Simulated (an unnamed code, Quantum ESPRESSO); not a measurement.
# Rb2Te (Fm-3m): potentials for phonons

Wanted: the same phonon run on Rb2Te (Fm-3m) at several levels.

Main program and level: Quantum ESPRESSO 7.5; DFT LDA, scalar-relativistic, plane waves, JTH PAW pseudopotentials.

### Step 1. Set-up

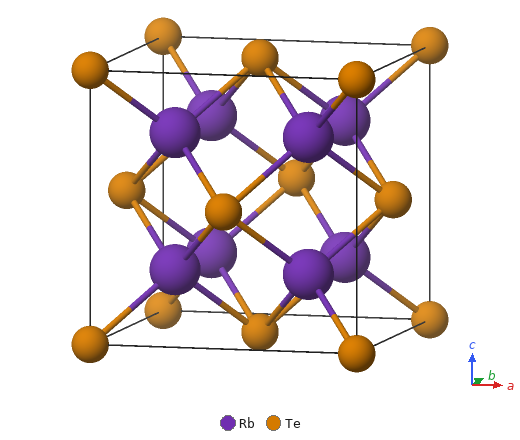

The cell as given, slightly off an axis (rubidium purple, tellurium orange). This picture shows the conventional cell, with its axes. Some periodic images of atoms are drawn too.

Structure file:

```
Rb Te
1.0
    -4.28110    0.00000    4.28110
     0.00000    4.28110    4.28110
    -4.28110    4.28110    0.00000
Rb Te
2 1
Cartesian
  -6.4217 6.4217 6.4217
  -2.1406 2.1406 2.1406
  0.0000 0.0000 0.0000
```

### Step 2. A first look

Before anything dear is run, a loose run with smearing shows whether this is a metal and how far the cell is from rest.

Input file probe.in:

```
 &control
    calculation='scf',
    prefix='x',
    outdir='./tmp',
    pseudo_dir='./pseudo',
    tprnfor=.true.,
    tstress=.true.,
    verbosity='high',
 /
 &system
    ibrav=2,
    celldm(1)=16.18022977,
    nat=3,
    ntyp=2,
    ecutwfc=40.0,
    ecutrho=200.0,
    occupations='smearing',
    smearing='gaussian',
    degauss=0.01,
 /
 &electrons
    conv_thr=1.0d-07,
    mixing_beta=0.7,
    electron_maxstep=100,
 /
ATOMIC_SPECIES
 Rb     85.4678  Rb.upf
 Te    127.6000  Te.upf
ATOMIC_POSITIONS crystal
 Rb     0.750000000   0.750000000   0.750000000
 Rb     0.250000000   0.250000000   0.250000000
 Te     0.000000000   0.000000000   0.000000000
K_POINTS automatic
 4 4 4 0 0 0
```

The run is started by

```
> OMP_NUM_THREADS=1 mpirun -n 4 pw.x -nk 4 -in probe.in > probe.out
```

The program printed:

```text
[banners, grids, parts of the stress and lines that vanish by symmetry left out]
Program PWSCF v.7.5
     file Rb.upf: wavefunction(s)  4S 5S 4P 0P 0D renormalized
     file Te.upf: wavefunction(s)  0S 0P renormalized
[...]
kinetic-energy cutoff     =      40.0000  Ry
     charge density cutoff     =     200.0000  Ry
     scf convergence threshold =      1.0E-07
[...]
Exchange-correlation= SLA PW NOGX NOGC
                           (   1   4   0   0   0   0   0)
[...]
48 Sym. Ops., with inversion, found
[...]
(     0          1          0      )
                  (     0          0          1      )
[...]
(  0.0000000  1.0000000  0.0000000 )
                  (  0.0000000  0.0000000  1.0000000 )
[...]
(     1          0         -1      )
                  (     0          0         -1      )
[...]
(     0          1         -1      )
                  (     0          1          0      )
[...]
( -1.0000000  0.0000000  0.0000000 )
                  (  0.0000000  1.0000000  0.0000000 )
[...]
number of k points=     8  Gaussian smearing, width (Ry)=  0.0100
[...]
End of self-consistent calculation
[...]
the Fermi energy is     2.9380 ev
!    total energy              =    -816.87988176 Ry
[...]
convergence has been achieved in   9 iterations
[...]
atom    1 type  1   force =     0.00000000    0.00000000   -0.00000000
     atom    2 type  1   force =     0.00000000    0.00000000    0.00000000
     atom    3 type  2   force =     0.00000000    0.00000000    0.00000000
[...]
Total force =     0.000000     Total SCF correction =     0.000000
[...]
total   stress  (Ry/bohr**3)                   (kbar)     P=      -11.84
[...]
XML data file, charge density, pseudopotentials, collected wavefunctions

   JOB DONE.
```

Run time: 8.2 s. Hardware: 4 MPI ranks of Arm Neoverse N1, shared host.

Read from the output:

```
volume per atom   : 52.31 Å³
pressure          : -1.184 GPa
gap on the k-mesh : 1.636 eV
```

A gap of 1.6 eV opens on this mesh, so the crystal is taken as an insulator; the start stands at -1.2 GPa.

### Step 3. Relaxation

Frequencies change by per cents with a per cent of volume, so the structure is first brought to rest at this level of theory.

Input file relax.in:

```
 &control
    calculation='vc-relax',
    prefix='x',
    outdir='./tmp',
    pseudo_dir='./pseudo',
    tprnfor=.true.,
    tstress=.true.,
    forc_conv_thr=2.0d-05,
    etot_conv_thr=1.0d-07,
    nstep=40,
 /
 &system
    ibrav=2,
    celldm(1)=16.18022977,
    nat=3,
    ntyp=2,
    ecutwfc=40.0,
    ecutrho=200.0,
    occupations='fixed',
    nbnd=14,
 /
 &electrons
    conv_thr=1.0d-11,
    mixing_beta=0.7,
    electron_maxstep=100,
 /
 &ions
 /
 &cell
    press_conv_thr=0.1,
 /
ATOMIC_SPECIES
 Rb     85.4678  Rb.upf
 Te    127.6000  Te.upf
ATOMIC_POSITIONS crystal
 Rb     0.750000000   0.750000000   0.750000000
 Rb     0.250000000   0.250000000   0.250000000
 Te     0.000000000   0.000000000   0.000000000
K_POINTS automatic
 6 6 6 0 0 0
```

The run is started by

```
> OMP_NUM_THREADS=1 mpirun -n 4 pw.x -nk 4 -in relax.in > relax.out
```

The program printed:

```text
[banners, grids, parts of the stress and lines that vanish by symmetry left out]
[banner, memory and clock lines left out]
Program PWSCF v.7.5

[...]
kinetic-energy cutoff     =      40.0000  Ry
     charge density cutoff     =     200.0000  Ry
     scf convergence threshold =      1.0E-11
[...]
energy convergence thresh.=      1.0E-07
     force convergence thresh. =      2.0E-05
     press convergence thresh. =      1.0E-01
     Exchange-correlation= SLA PW NOGX NOGC
                           (   1   4   0   0   0   0   0)
[...]
48 Sym. Ops., with inversion, found
[...]
number of k points=    16
[...]
End of self-consistent calculation
[...]
highest occupied, lowest unoccupied level (ev):     1.9530    3.5902
!    total energy              =    -816.87992796 Ry
[...]
convergence has been achieved in  20 iterations
[...]
atom    1 type  1   force =     0.00000000    0.00000000    0.00000000
     atom    2 type  1   force =     0.00000000    0.00000000    0.00000000
     atom    3 type  2   force =     0.00000000    0.00000000    0.00000000
     Total force =     0.000000     Total SCF correction =     0.000000
[...]
total   stress  (Ry/bohr**3)                   (kbar)     P=      -11.78
[...]
number of bfgs steps    =   0
[...]
CELL_PARAMETERS (alat= 16.18022977)
[...]
ATOMIC_POSITIONS (crystal)
Rb               0.7500000000        0.7500000000        0.7500000000
Rb               0.2500000000        0.2500000000        0.2500000000
Te              -0.0000000000        0.0000000000       -0.0000000000
[...]
New effective cutoffs (rho, wfc):  200.46   40.16
[...]
End of self-consistent calculation
[...]
highest occupied, lowest unoccupied level (ev):     1.9886    3.6347
!    total energy              =    -816.88042398 Ry
[...]
convergence has been achieved in  10 iterations
[...]
atom    1 type  1   force =     0.00000000    0.00000000   -0.00000000
     atom    2 type  1   force =     0.00000000    0.00000000    0.00000000
     atom    3 type  2   force =     0.00000000    0.00000000    0.00000000
     Total force =     0.000000     Total SCF correction =     0.000000
[...]
total   stress  (Ry/bohr**3)                   (kbar)     P=      -11.21
[...]
number of bfgs steps    =   1
[...]
WARNING: bfgs curvature condition failed, Theta= 0.844
[...]
CELL_PARAMETERS (alat= 16.18022977)
[...]
ATOMIC_POSITIONS (crystal)
Rb               0.7500000000        0.7500000000        0.7500000000
[...]
New effective cutoffs (rho, wfc):  201.67   40.40
[...]
End of self-consistent calculation
[...]
highest occupied, lowest unoccupied level (ev):     2.0427    3.7022
!    total energy              =    -816.88111781 Ry
[...]
convergence has been achieved in  14 iterations
[...]
atom    1 type  1   force =     0.00000000    0.00000000    0.00000000
     atom    2 type  1   force =    -0.00000000   -0.00000000   -0.00000000
     atom    3 type  2   force =    -0.00000000   -0.00000000    0.00000000
     Total force =     0.000000     Total SCF correction =     0.000000
[...]
total   stress  (Ry/bohr**3)                   (kbar)     P=      -10.33
[...]
number of bfgs steps    =   2
[...]
CELL_PARAMETERS (alat= 16.18022977)
[...]
highest occupied, lowest unoccupied level (ev):     2.4551    4.2110
!    total energy              =    -816.88412709 Ry
[...]
convergence has been achieved in  14 iterations
[...]
Total force =     0.000000     Total SCF correction =     0.000000
[...]
total   stress  (Ry/bohr**3)                   (kbar)     P=       -2.62
[...]
number of bfgs steps    =   5
[...]
New effective cutoffs (rho, wfc):  213.45   42.76
[...]
highest occupied, lowest unoccupied level (ev):     2.5893    4.3746
!    total energy              =    -816.88428553 Ry
[...]
convergence has been achieved in  13 iterations
[...]
Total force =     0.000000     Total SCF correction =     0.000000
[...]
total   stress  (Ry/bohr**3)                   (kbar)     P=        0.26
[...]
number of bfgs steps    =   6
[...]
New effective cutoffs (rho, wfc):  213.19   42.71
[...]
highest occupied, lowest unoccupied level (ev):     2.5772    4.3598
!    total energy              =    -816.88428698 Ry
[...]
convergence has been achieved in  10 iterations
[...]
atom    2 type  1   force =    -0.00000000   -0.00000000    0.00000000
     atom    3 type  2   force =     0.00000000    0.00000000    0.00000000
     Total force =     0.000000     Total SCF correction =     0.000000
[...]
total   stress  (Ry/bohr**3)                   (kbar)     P=       -0.01
[...]
number of bfgs steps    =   7
[...]
CELL_PARAMETERS (alat= 16.18022977)
[...]
ATOMIC_POSITIONS (crystal)
[...]
New effective cutoffs (rho, wfc):  213.20   42.71
[...]
End of self-consistent calculation
[...]
highest occupied, lowest unoccupied level (ev):     2.5776    4.3603
!    total energy              =    -816.88428698 Ry
[...]
convergence has been achieved in   7 iterations
[...]
atom    1 type  1   force =     0.00000000   -0.00000000    0.00000000
     atom    2 type  1   force =    -0.00000000    0.00000000   -0.00000000
     atom    3 type  2   force =     0.00000000    0.00000000    0.00000000
     Total force =     0.000000     Total SCF correction =     0.000000
[...]
total   stress  (Ry/bohr**3)                   (kbar)     P=       -0.00
[...]
bfgs converged in   9 scf cycles and   8 bfgs steps
[...]
End of BFGS Geometry Optimization
     Final enthalpy           =    -816.8842869837 Ry
     File ./tmp/x.bfgs deleted, as requested
[...]
CELL_PARAMETERS (alat= 16.18022977)
[...]
ATOMIC_POSITIONS (crystal)
[...]
Rb               0.2500000000        0.2500000000        0.2500000000
Te               0.0000000000        0.0000000000        0.0000000000
[...]
Final scf calculation at the relaxed structure.
[...]
kinetic-energy cutoff     =      40.0000  Ry
     charge density cutoff     =     200.0000  Ry
     scf convergence threshold =      1.0E-13
[...]
press convergence thresh. =      1.0E-01
     Exchange-correlation= SLA PW NOGX NOGC
                           (   1   4   0   0   0   0   0)
[...]
48 Sym. Ops., with inversion, found
[...]
number of k points=    16
[...]
c_bands:  1 eigenvalues not converged
     c_bands:  1 eigenvalues not converged
[...]
End of self-consistent calculation
[...]
highest occupied, lowest unoccupied level (ev):     2.5776    4.3603
!    total energy              =    -816.88422471 Ry
[...]
convergence has been achieved in  16 iterations
[...]
atom    1 type  1   force =    -0.00000000    0.00000000   -0.00000000
     atom    2 type  1   force =     0.00000000   -0.00000000    0.00000000
     atom    3 type  2   force =     0.00000000    0.00000000    0.00000000
     Total force =     0.000000     Total SCF correction =     0.000000
[...]
total   stress  (Ry/bohr**3)                   (kbar)     P=        0.02
[...]
XML data file, charge density, pseudopotentials, collected wavefunctions
```

It took 2.4 min on 4 MPI ranks.

Relaxation path:

| step | energy less that of the first step (eV) | largest force (eV/Å) | pressure (GPa) | volume (Å³) |
| --- | --- | --- | --- | --- |
| 1 | 0.0000 | 0.0000 | -1.18 | 156.93 |
| 2 | -0.0067 | 0.0000 | -1.12 | 155.99 |
| 3 | -0.0162 | 0.0000 | -1.03 | 154.58 |
| 4 | -0.0288 | 0.0000 | -0.89 | 152.49 |
| 5 | -0.0438 | 0.0000 | -0.66 | 149.39 |
| 6 | -0.0571 | 0.0000 | -0.26 | 144.82 |
| 7 | -0.0593 | 0.0000 | 0.03 | 141.97 |
| 8 | -0.0593 | 0.0000 | 0.00 | 142.22 |
| 9 | -0.0593 | 0.0000 | 0.00 | 142.21 |
| 10 | -0.0585 | 0.0000 | 0.00 | 142.21 |

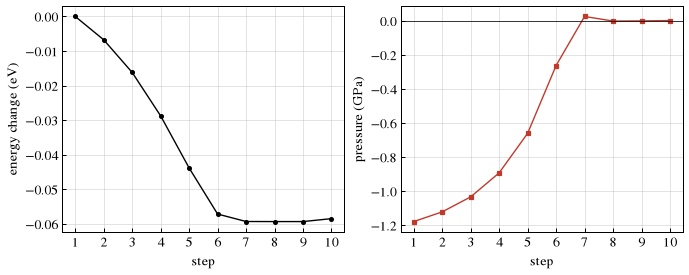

Energy and pressure along the relaxation.

| conventional cell, symmetrised | before | after | change |
| --- | --- | --- | --- |
| a (Å) | 8.562 | 8.286 | -3.2 % |
| b (Å) | 8.562 | 8.286 | -3.2 % |
| c (Å) | 8.562 | 8.286 | -3.2 % |
| volume (Å³/atom) | 52.31 | 47.40 | -9.4 % |

Final coordinates:

```cif
data_structure
_symmetry_space_group_name_H-M 'P 1'
_symmetry_Int_Tables_number 1
_cell_length_a 5.8589
_cell_length_b 5.8589
_cell_length_c 5.8589
_cell_angle_alpha 60.000
_cell_angle_beta 60.000
_cell_angle_gamma 60.000
_cell_volume 142.21
loop_
_atom_site_label
_atom_site_type_symbol
_atom_site_fract_x
_atom_site_fract_y
_atom_site_fract_z
_atom_site_occupancy
Rb1 Rb 0.75000 0.75000 0.75000 1
Rb2 Rb 0.25000 0.25000 0.25000 1
Te3 Te 0.00000 0.00000 0.00000 1
```

The last row of the table of steps is pw.x's closing run on a basis chosen anew for the final cell, so its energy can jump.

Numbers from this step:

- volume per atom: 47.40 Å³
- pressure: 0.002 GPa
- gap on the k-mesh: 1.783 eV

The volume changes by -9.4 % from the cell with which this run began.

### Step 4. Ground state

Perturbation theory inherits every error of the wavefunctions, so the threshold is set near the limit of the arithmetic. With a gap, occupations are fixed, which also allows the response to an electric field.

Input file scf.in:

```
 &control
    calculation='scf',
    prefix='x',
    outdir='./tmp',
    pseudo_dir='./pseudo',
    tprnfor=.true.,
    tstress=.true.,
 /
 &system
    ibrav=2,
    celldm(1)=15.65774582,
    nat=3,
    ntyp=2,
    ecutwfc=40.0,
    ecutrho=200.0,
    occupations='fixed',
    nbnd=14,
 /
 &electrons
    conv_thr=1.0d-12,
    mixing_beta=0.7,
    electron_maxstep=100,
 /
ATOMIC_SPECIES
 Rb     85.4678  Rb.upf
 Te    127.6000  Te.upf
ATOMIC_POSITIONS crystal
 Rb     0.750000000   0.750000000   0.750000000
 Rb     0.250000000   0.250000000   0.250000000
 Te     0.000000000   0.000000000   0.000000000
K_POINTS automatic
 6 6 6 0 0 0
```

The run is started by

```
> OMP_NUM_THREADS=1 mpirun -n 4 pw.x -nk 4 -in scf.in > scf.out
```

The program printed:

```text
[banners, grids, parts of the stress and lines that vanish by symmetry left out]
[banner, memory and clock lines left out]
Program PWSCF v.7.5

[...]
kinetic-energy cutoff     =      40.0000  Ry
     charge density cutoff     =     200.0000  Ry
     scf convergence threshold =      1.0E-12
[...]
Exchange-correlation= SLA PW NOGX NOGC
                           (   1   4   0   0   0   0   0)
[...]
48 Sym. Ops., with inversion, found
[...]
number of k points=    16
[...]
End of self-consistent calculation
[...]
highest occupied, lowest unoccupied level (ev):     2.5776    4.3603
!    total energy              =    -816.88422471 Ry
[...]
convergence has been achieved in  17 iterations
[...]
atom    1 type  1   force =     0.00000000    0.00000000    0.00000000
     atom    2 type  1   force =    -0.00000000   -0.00000000   -0.00000000
     atom    3 type  2   force =     0.00000000    0.00000000    0.00000000
     Total force =     0.000000     Total SCF correction =     0.000000
[...]
total   stress  (Ry/bohr**3)                   (kbar)     P=        0.02
[...]
XML data file, charge density, pseudopotentials, collected wavefunctions
```

The job ended after 20 s (4 MPI ranks).

The cell stands at 0.002 GPa, close enough for phonons.

(Continued in part 2 of 4.)

[Host names and launcher messages were left out of these logs when they were recorded.]

[Logs are printed without paths, hosts, clocks, repeated set-up lines and the standing remarks that a program may print on its own settings, such as how far it seeks lower states.]

[Hosts, paths, dates, database ids (printed as entryN), source tags and the programs' standing remarks are cut or masked in the printed files.]
